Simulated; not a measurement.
**CHGaP (doublet): B2PLYP, RPA-PBE over vertical spin and charge gaps and displaced geometries, cc-pVDZ**

Aim: run CHGaP (doublet) with these functionals over vertical spin and charge gaps and displaced geometries, and hold them against the top wave-function level at the same points.

Program: an electronic-structure code, Gaussian basis. Level of theory: cc-pVDZ, all electrons in the functionals, frozen cores in the correlation of double hybrids and RPA. These are calculated values, not measurements.

To be run: B2PLYP, RPA-PBE, at charge 0, doublet; charge 0, quartet; charge 1, singlet; charge 1, triplet; displaced geometry v1; displaced geometry v2 (not every functional at every point).

26 further runs of the same task are left out: 1 for a known fault of the program, 13 that didn't finish, 12 set aside as unsound or not needed.

## Step 1: The system

The geometry is a PBE0/def2-TZVP stationary point (not a proven minimum). No spin-orbit coupling is included. The filled d shell of Ga may be among the frozen orbitals whatever the setting's name suggests; the logs give the count.

4 atoms, charge 0, spin multiplicity 2.

Atoms are counted from 1 here; the program's logs count them from 0.

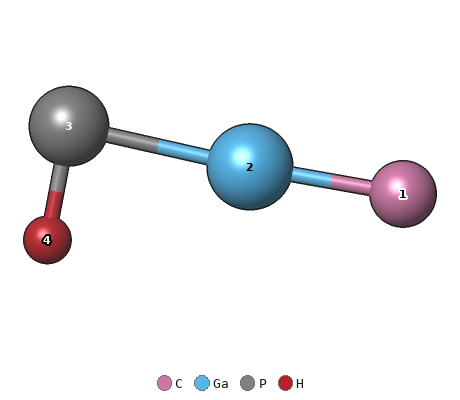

The geometry (carbon pink, gallium blue, phosphorus grey, hydrogen red); atoms are numbered from 1 in the order of the file.

No dispersion term is added.

The geometry shown and the zero of energy belong to the point charge 0, doublet. The yardstick, UCCSD(T), and other wave-function levels (R restricted, U unrestricted, valence and pair active spaces) come from earlier runs.

## Step 2: B2PLYP, charge 0, doublet

Contents of in.yaml:

```yaml
crystal:
  periodic: [false, false, false]
  atoms:
    - {symbol: C, position_ang: [0.000000, 0.005146, 2.351390]}
    - {symbol: Ga, position_ang: [0.000000, 0.015029, 0.439090]}
    - {symbol: P, position_ang: [0.000000, -0.079744, -1.839941]}
    - {symbol: H, position_ang: [0.000000, 1.349568, -1.851901]}
basis:
  gaussian: {orbitals: cc-pVDZ}
magnetization: {spin_polarized: true, initial_magnetization: 1}
hamiltonian: {xc: {name: B2PLYP}}
correlation: {electrons: outside_noble_gas}
```

The run is started by

```sh
dft run in.yaml --threads 1 --pin off --events-out ev --progress --plain --max-ram 2393MiB
```

Standard output:

```text
Functional definition: B2PLYP
  name "B2PLYP"
  cite "Grimme, J. Chem. Phys. 124, 034108 (2006) doi:10.1063/1.2148954"
  cite "Becke, Phys. Rev. A 38, 3098 (1988) doi:10.1103/PhysRevA.38.3098"
  cite "Lee, Yang & Parr, Phys. Rev. B 37, 785 (1988) doi:10.1103/PhysRevB.37.785"
  parameter a = 0.53
  parameter c = 0.27
  exchange = (1 - a)*b88_x + a*exact_x
  correlation = (1 - c)*lyp_c + c*(mp2_os + mp2_ss)
695 factors; integrals over basis functions are off by at most 9.7e-4 eV
mean field evaluation 1: about -62693.1146 eV, gradient 1.1e1 eV
mean field evaluation 2: about -62693.1298 eV, gradient 1.1e1 eV
mean field evaluation 4: about -62693.9581 eV, gradient 5.3e0 eV
mean field evaluation 8: about -62694.2493 eV, gradient 3.9e-1 eV
mean field evaluation 16: about -62694.7811 eV, gradient 7.2e-2 eV
mean field evaluation 32: about -62694.7798 eV, gradient 1.2e-1 eV
mean field evaluation 64: about -62694.4590 eV, gradient 4.3e-1 eV
mean field evaluation 96: about -62694.4906 eV, gradient 9.5e-2 eV
mean field evaluation 128: about -62694.1243 eV, gradient 3.7e0 eV
mean field -62694.78125117 eV, -2303.9907149314 hartree, gradient 5.0e-6 eV, S^2 1.664955; 13 other end points of the search recorded, 0 dependent functions left out
20 core orbitals not correlated: weight in the atoms' cores, before any rotation towards them, 0.990 or more for the frozen orbitals, at most 0.009 for the correlated occupied ones
reference -62694.78138881 eV, -2303.9907199896 hartree; 7, 6 occupied and 37, 38 virtual orbitals, 695 factors
second order -8.64615040 eV of doubles, -0.00000000 eV of singles
Total energy: -62697.11584942 eV, -2304.0765098346 hartree
```

It took 29 s on 1 thread of Arm Neoverse V1, shared host.

From the report: ⟨S²⟩ of the determinant 1.665 (pure doublet: 0.75). The determinant is far from a pure spin state, so its energy mixes those of several spin states (harmless only where they are near-degenerate, as at dissociation).

## Step 3: B2PLYP, charge 0, quartet

in.yaml, as its differences from that of step 2:

```diff
@@ -9,3 +9,3 @@
   gaussian: {orbitals: cc-pVDZ}
-magnetization: {spin_polarized: true, initial_magnetization: 1}
+magnetization: {spin_polarized: true, initial_magnetization: 3}
 hamiltonian: {xc: {name: B2PLYP}}
```

Same command.

Standard output:

```text
Functional definition: B2PLYP
  name "B2PLYP"
  cite "Grimme, J. Chem. Phys. 124, 034108 (2006) doi:10.1063/1.2148954"
  cite "Becke, Phys. Rev. A 38, 3098 (1988) doi:10.1103/PhysRevA.38.3098"
  cite "Lee, Yang & Parr, Phys. Rev. B 37, 785 (1988) doi:10.1103/PhysRevB.37.785"
  parameter a = 0.53
  parameter c = 0.27
  exchange = (1 - a)*b88_x + a*exact_x
  correlation = (1 - c)*lyp_c + c*(mp2_os + mp2_ss)
695 factors; integrals over basis functions are off by at most 9.7e-4 eV
mean field evaluation 1: about -62692.5398 eV, gradient 1.7e1 eV
mean field evaluation 2: about -62692.5625 eV, gradient 1.7e1 eV
mean field evaluation 4: about -62694.5749 eV, gradient 2.4e0 eV
mean field evaluation 8: about -62694.6281 eV, gradient 7.9e-2 eV
mean field evaluation 16: about -62694.6286 eV, gradient 1.5e-3 eV
mean field evaluation 32: about -62694.5621 eV, gradient 7.6e-1 eV
mean field evaluation 64: about -62694.3114 eV, gradient 4.0e0 eV
mean field -62694.75809044 eV, -2303.9898637904 hartree, gradient 5.7e-6 eV, S^2 3.810251; 8 other end points of the search recorded, 0 dependent functions left out
20 core orbitals not correlated: weight in the atoms' cores, before any rotation towards them, 0.984 or more for the frozen orbitals, at most 0.013 for the correlated occupied ones
reference -62694.75822366 eV, -2303.9898686861 hartree; 8, 5 occupied and 36, 39 virtual orbitals, 695 factors
second order -8.18163220 eV of doubles, -0.00000000 eV of singles
Total energy: -62696.96726436 eV, -2304.0710494343 hartree
```

It took 17 s on 1 thread of Arm Neoverse V1, shared host.

From the report: ⟨S²⟩ of the determinant 3.810 (pure quartet: 3.75).

From charge 0, doublet: +3.4 kcal/mol.

## Step 4: B2PLYP, charge 1, triplet

in.yaml, as its differences from that of step 3:

```diff
@@ -9,3 +9,4 @@
   gaussian: {orbitals: cc-pVDZ}
-magnetization: {spin_polarized: true, initial_magnetization: 3}
+total_charge: 1
+magnetization: {spin_polarized: true, initial_magnetization: 2}
 hamiltonian: {xc: {name: B2PLYP}}
```

The command is unchanged.

Standard output:

```text
Functional definition: B2PLYP
  name "B2PLYP"
  cite "Grimme, J. Chem. Phys. 124, 034108 (2006) doi:10.1063/1.2148954"
  cite "Becke, Phys. Rev. A 38, 3098 (1988) doi:10.1103/PhysRevA.38.3098"
  cite "Lee, Yang & Parr, Phys. Rev. B 37, 785 (1988) doi:10.1103/PhysRevB.37.785"
  parameter a = 0.53
  parameter c = 0.27
  exchange = (1 - a)*b88_x + a*exact_x
  correlation = (1 - c)*lyp_c + c*(mp2_os + mp2_ss)
695 factors; integrals over basis functions are off by at most 9.7e-4 eV
mean field evaluation 1: about -62684.7780 eV, gradient 1.4e1 eV
mean field evaluation 2: about -62684.8074 eV, gradient 1.4e1 eV
mean field evaluation 4: about -62686.5056 eV, gradient 2.3e0 eV
mean field evaluation 8: about -62686.6462 eV, gradient 2.0e-1 eV
mean field evaluation 16: about -62686.6484 eV, gradient 2.3e-3 eV
mean field evaluation 32: about -62686.6484 eV, gradient 5.4e-6 eV
mean field evaluation 64: about -62686.5359 eV, gradient 1.1e-3 eV
mean field evaluation 96: about -62686.9149 eV, gradient 2.2e-1 eV
mean field evaluation 128: about -62687.3460 eV, gradient 2.2e-6 eV
mean field -62687.34597196 eV, -2303.7174734601 hartree, gradient 1.1e-6 eV, S^2 2.983369; 11 other end points of the search recorded, 0 dependent functions left out
20 core orbitals not correlated: weight in the atoms' cores, before any rotation towards them, 0.987 or more for the frozen orbitals, at most 0.010 for the correlated occupied ones
reference -62687.34610961 eV, -2303.7174785187 hartree; 7, 5 occupied and 37, 39 virtual orbitals, 695 factors
second order -6.71581243 eV of doubles, -0.00000000 eV of singles
Total energy: -62689.15937896 eV, -2303.7841149385 hartree
```

Run time: 37 s. Hardware: 1 thread of Arm Neoverse V1, shared host.

From the report: ⟨S²⟩ of the determinant 2.983 (pure triplet: 2.00). The determinant is far from a pure spin state, so its energy mixes those of several spin states (harmless only where they are near-degenerate, as at dissociation).

From charge 0, doublet: +183.5 kcal/mol.

## Step 5: B2PLYP, displaced geometry v1

Contents of in.yaml:

```yaml
crystal:
  periodic: [false, false, false]
  atoms:
    - {symbol: C, position_ang: [0.002337, -0.319198, 2.598951]}
    - {symbol: Ga, position_ang: [0.001504, -0.325458, 0.675498]}
    - {symbol: P, position_ang: [0.049468, -0.360921, -1.646146]}
    - {symbol: H, position_ang: [-0.053309, 1.005577, -1.628304]}
basis:
  gaussian: {orbitals: cc-pVDZ}
magnetization: {spin_polarized: true, initial_magnetization: 1}
hamiltonian: {xc: {name: B2PLYP}}
correlation: {electrons: outside_noble_gas}
```

The command is unchanged.

Standard output:

```text
Functional definition: B2PLYP
  name "B2PLYP"
  cite "Grimme, J. Chem. Phys. 124, 034108 (2006) doi:10.1063/1.2148954"
  cite "Becke, Phys. Rev. A 38, 3098 (1988) doi:10.1103/PhysRevA.38.3098"
  cite "Lee, Yang & Parr, Phys. Rev. B 37, 785 (1988) doi:10.1103/PhysRevB.37.785"
  parameter a = 0.53
  parameter c = 0.27
  exchange = (1 - a)*b88_x + a*exact_x
  correlation = (1 - c)*lyp_c + c*(mp2_os + mp2_ss)
694 factors; integrals over basis functions are off by at most 1.2e-3 eV
mean field evaluation 1: about -62692.8821 eV, gradient 1.1e1 eV
mean field evaluation 2: about -62692.8973 eV, gradient 1.1e1 eV
mean field evaluation 4: about -62693.7095 eV, gradient 6.6e0 eV
mean field evaluation 8: about -62694.1409 eV, gradient 4.3e-1 eV
mean field evaluation 16: about -62694.7512 eV, gradient 8.9e-2 eV
mean field evaluation 32: about -62694.7499 eV, gradient 1.2e-1 eV
mean field evaluation 64: about -62693.9485 eV, gradient 2.0e0 eV
mean field evaluation 96: about -62694.4489 eV, gradient 4.6e-4 eV
mean field evaluation 128: about -62694.3135 eV, gradient 8.1e-2 eV
mean field -62694.75153225 eV, -2303.9896227812 hartree, gradient 8.4e-6 eV, S^2 1.688904; 10 other end points of the search recorded, 0 dependent functions left out
20 core orbitals not correlated: weight in the atoms' cores, before any rotation towards them, 0.991 or more for the frozen orbitals, at most 0.007 for the correlated occupied ones
reference -62694.75166988 eV, -2303.9896278390 hartree; 7, 6 occupied and 37, 38 virtual orbitals, 694 factors
second order -8.60826778 eV of doubles, -0.00000000 eV of singles
Total energy: -62697.07590218 eV, -2304.0750418006 hartree
```

It took 23 s on 1 thread of Arm Neoverse V1, shared host.

From the report: ⟨S²⟩ of the determinant 1.689 (pure doublet: 0.75). The determinant is far from a pure spin state, so its energy mixes those of several spin states (harmless only where they are near-degenerate, as at dissociation).

From charge 0, doublet: +0.9 kcal/mol.

## Step 6: B2PLYP, displaced geometry v2

Contents of in.yaml:

```yaml
crystal:
  periodic: [false, false, false]
  atoms:
    - {symbol: C, position_ang: [0.125174, 0.007266, 2.343160]}
    - {symbol: Ga, position_ang: [-0.039700, 0.025522, 0.442454]}
    - {symbol: P, position_ang: [0.036921, -0.101674, -1.844758]}
    - {symbol: H, position_ang: [0.120029, 1.272368, -1.838504]}
basis:
  gaussian: {orbitals: cc-pVDZ}
magnetization: {spin_polarized: true, initial_magnetization: 1}
hamiltonian: {xc: {name: B2PLYP}}
correlation: {electrons: outside_noble_gas}
```

The command is unchanged.

Standard output:

```text
Functional definition: B2PLYP
  name "B2PLYP"
  cite "Grimme, J. Chem. Phys. 124, 034108 (2006) doi:10.1063/1.2148954"
  cite "Becke, Phys. Rev. A 38, 3098 (1988) doi:10.1103/PhysRevA.38.3098"
  cite "Lee, Yang & Parr, Phys. Rev. B 37, 785 (1988) doi:10.1103/PhysRevB.37.785"
  parameter a = 0.53
  parameter c = 0.27
  exchange = (1 - a)*b88_x + a*exact_x
  correlation = (1 - c)*lyp_c + c*(mp2_os + mp2_ss)
694 factors; integrals over basis functions are off by at most 1.2e-3 eV
mean field evaluation 1: about -62692.9854 eV, gradient 1.1e1 eV
mean field evaluation 2: about -62693.0013 eV, gradient 1.1e1 eV
mean field evaluation 4: about -62693.8136 eV, gradient 6.1e0 eV
mean field evaluation 8: about -62694.1792 eV, gradient 4.1e-1 eV
mean field evaluation 16: about -62694.7413 eV, gradient 9.2e-2 eV
mean field evaluation 32: about -62694.7390 eV, gradient 1.4e-1 eV
mean field evaluation 64: about -62693.2791 eV, gradient 3.6e0 eV
mean field evaluation 96: about -62694.4523 eV, gradient 4.0e-3 eV
mean field evaluation 128: about -62694.7317 eV, gradient 6.7e-1 eV
mean field -62694.74160610 eV, -2303.9892580020 hartree, gradient 9.6e-6 eV, S^2 1.670851; 10 other end points of the search recorded, 0 dependent functions left out
20 core orbitals not correlated: weight in the atoms' cores, before any rotation towards them, 0.990 or more for the frozen orbitals, at most 0.007 for the correlated occupied ones
reference -62694.74174338 eV, -2303.9892630468 hartree; 7, 6 occupied and 37, 38 virtual orbitals, 694 factors
second order -8.62593593 eV of doubles, -0.00000000 eV of singles
Total energy: -62697.07074608 eV, -2304.0748523174 hartree
```

Wall time 26 s (1 thread of Arm Neoverse V1, shared host).

From the report: ⟨S²⟩ of the determinant 1.671 (pure doublet: 0.75). The determinant is far from a pure spin state, so its energy mixes those of several spin states (harmless only where they are near-degenerate, as at dissociation).

From charge 0, doublet: +1.0 kcal/mol.

## Step 7: RPA-PBE, charge 0, doublet

Contents of in.yaml:

```yaml
crystal:
  periodic: [false, false, false]
  atoms:
    - {symbol: C, position_ang: [0.000000, 0.005146, 2.351390]}
    - {symbol: Ga, position_ang: [0.000000, 0.015029, 0.439090]}
    - {symbol: P, position_ang: [0.000000, -0.079744, -1.839941]}
    - {symbol: H, position_ang: [0.000000, 1.349568, -1.851901]}
basis:
  gaussian: {orbitals: cc-pVDZ}
magnetization: {spin_polarized: true, initial_magnetization: 1}
hamiltonian: {xc: {name: PBE}}
correlation: {method: rpa, electrons: outside_noble_gas}
```

Launched as before.

Standard output:

```text
Functional definition: PBE
  name "PBE"
  cite "Perdew, Burke & Ernzerhof, Phys. Rev. Lett. 77, 3865 (1996) doi:10.1103/PhysRevLett.77.3865"
  parent pbe
  parameter kappa = 0.804
  parameter beta = 0.06672455060314922
  exchange = pbe_x(kappa = kappa, mu = beta*pi^2/3)
  correlation = pbe_c(beta = beta)
695 factors; integrals over basis functions are off by at most 9.7e-4 eV
mean field evaluation 1: about -62684.2169 eV, gradient 4.7e1 eV
mean field evaluation 2: about -62684.2122 eV, gradient 4.7e1 eV
mean field evaluation 4: about -62693.0402 eV, gradient 2.7e1 eV
mean field evaluation 8: about -62699.2933 eV, gradient 7.8e0 eV
mean field evaluation 16: about -62699.8881 eV, gradient 7.2e-3 eV
mean field evaluation 32: about -62699.8152 eV, gradient 3.0e0 eV
mean field evaluation 64: about -62699.6765 eV, gradient 5.7e-4 eV
mean field evaluation 96: about -62697.6985 eV, gradient 1.1e1 eV
mean field evaluation 128: about -62698.7856 eV, gradient 7.0e0 eV
mean field evaluation 160: about -62698.5925 eV, gradient 5.1e0 eV
mean field evaluation 192: about -62699.8878 eV, gradient 1.9e-1 eV
mean field evaluation 224: about -62661.7046 eV, gradient 4.3e1 eV
mean field -62699.88810549 eV, -2304.1783883660 hartree, gradient 7.4e-6 eV, S^2 1.336430; 15 other end points of the search recorded, 0 dependent functions left out
20 core orbitals not correlated: weight in the atoms' cores, before any rotation towards them, 0.972 or more for the frozen orbitals, at most 0.014 for the correlated occupied ones
reference -62645.11768667 eV, -2302.1656125992 hartree; 7, 6 occupied and 37, 38 virtual orbitals, 695 factors
Total energy: -62658.41001232 eV, -2302.6540965570 hartree
```

Run time: 29 s. Hardware: 1 thread of Arm Neoverse V1, shared host.

From the report: ⟨S²⟩ of the determinant 1.336 (pure doublet: 0.75). The determinant is far from a pure spin state, so its energy mixes those of several spin states (harmless only where they are near-degenerate, as at dissociation).

## Step 8: RPA-PBE, charge 0, quartet

in.yaml, as its differences from that of step 7:

```diff
@@ -9,3 +9,3 @@
   gaussian: {orbitals: cc-pVDZ}
-magnetization: {spin_polarized: true, initial_magnetization: 1}
+magnetization: {spin_polarized: true, initial_magnetization: 3}
 hamiltonian: {xc: {name: PBE}}
```

Same command.

Standard output:

```text
Functional definition: PBE
  name "PBE"
  cite "Perdew, Burke & Ernzerhof, Phys. Rev. Lett. 77, 3865 (1996) doi:10.1103/PhysRevLett.77.3865"
  parent pbe
  parameter kappa = 0.804
  parameter beta = 0.06672455060314922
  exchange = pbe_x(kappa = kappa, mu = beta*pi^2/3)
  correlation = pbe_c(beta = beta)
695 factors; integrals over basis functions are off by at most 9.7e-4 eV
mean field evaluation 1: about -62693.6587 eV, gradient 2.9e1 eV
mean field evaluation 2: about -62693.6545 eV, gradient 2.9e1 eV
mean field evaluation 4: about -62696.3123 eV, gradient 1.8e1 eV
mean field evaluation 8: about -62698.1147 eV, gradient 1.2e1 eV
mean field evaluation 16: about -62699.5562 eV, gradient 1.2e-1 eV
mean field evaluation 32: about -62699.5282 eV, gradient 1.5e-1 eV
mean field evaluation 64: about -62699.5559 eV, gradient 4.2e-4 eV
mean field evaluation 96: about -62699.5546 eV, gradient 1.3e-1 eV
mean field evaluation 128: about -62699.5780 eV, gradient 1.3e0 eV
mean field evaluation 160: about -62686.9720 eV, gradient 2.4e1 eV
mean field -62699.59578168 eV, -2304.1676456645 hartree, gradient 5.7e-6 eV, S^2 3.767866; 9 other end points of the search recorded, 0 dependent functions left out
20 core orbitals not correlated: weight in the atoms' cores, before any rotation towards them, 0.972 or more for the frozen orbitals, at most 0.013 for the correlated occupied ones
reference -62645.32993102 eV, -2302.1734124353 hartree; 8, 5 occupied and 36, 39 virtual orbitals, 695 factors
Total energy: -62658.23758492 eV, -2302.6477599670 hartree
```

Run time: 22 s. Hardware: 1 thread of Arm Neoverse V1, shared host.

From the report: ⟨S²⟩ of the determinant 3.768 (pure quartet: 3.75).

From charge 0, doublet: +4.0 kcal/mol.

## Step 9: RPA-PBE, charge 1, triplet

in.yaml, as its differences from that of step 8:

```diff
@@ -9,3 +9,4 @@
   gaussian: {orbitals: cc-pVDZ}
-magnetization: {spin_polarized: true, initial_magnetization: 3}
+total_charge: 1
+magnetization: {spin_polarized: true, initial_magnetization: 2}
 hamiltonian: {xc: {name: PBE}}
```

Same command.

Standard output:

```text
Functional definition: PBE
  name "PBE"
  cite "Perdew, Burke & Ernzerhof, Phys. Rev. Lett. 77, 3865 (1996) doi:10.1103/PhysRevLett.77.3865"
  parent pbe
  parameter kappa = 0.804
  parameter beta = 0.06672455060314922
  exchange = pbe_x(kappa = kappa, mu = beta*pi^2/3)
  correlation = pbe_c(beta = beta)
695 factors; integrals over basis functions are off by at most 9.7e-4 eV
mean field evaluation 1: about -62678.5754 eV, gradient 3.8e1 eV
mean field evaluation 2: about -62678.5691 eV, gradient 3.8e1 eV
mean field evaluation 4: about -62687.4738 eV, gradient 2.2e1 eV
mean field evaluation 8: about -62691.4945 eV, gradient 2.1e0 eV
mean field evaluation 16: about -62691.5494 eV, gradient 1.5e-3 eV
mean field evaluation 32: about -62691.0567 eV, gradient 3.5e-1 eV
mean field evaluation 64: about -62685.2031 eV, gradient 1.9e1 eV
mean field evaluation 96: about -62691.0583 eV, gradient 1.4e0 eV
mean field evaluation 128: about -62690.6841 eV, gradient 1.4e0 eV
mean field evaluation 160: about -62691.0618 eV, gradient 3.2e0 eV
mean field evaluation 192: about -62676.9253 eV, gradient 2.8e1 eV
mean field -62691.54936371 eV, -2303.8719452578 hartree, gradient 4.9e-6 eV, S^2 2.858508; 11 other end points of the search recorded, 0 dependent functions left out
20 core orbitals not correlated: weight in the atoms' cores, before any rotation towards them, 0.972 or more for the frozen orbitals, at most 0.024 for the correlated occupied ones
reference -62639.17178682 eV, -2301.9471048101 hartree; 7, 5 occupied and 37, 39 virtual orbitals, 695 factors
Total energy: -62650.28971791 eV, -2302.3556812418 hartree
```

Run time: 28 s. Hardware: 1 thread of Arm Neoverse V1, shared host.

From the report: ⟨S²⟩ of the determinant 2.859 (pure triplet: 2.00). The determinant is far from a pure spin state, so its energy mixes those of several spin states (harmless only where they are near-degenerate, as at dissociation).

From charge 0, doublet: +187.3 kcal/mol.

[end of part 1 of 2]
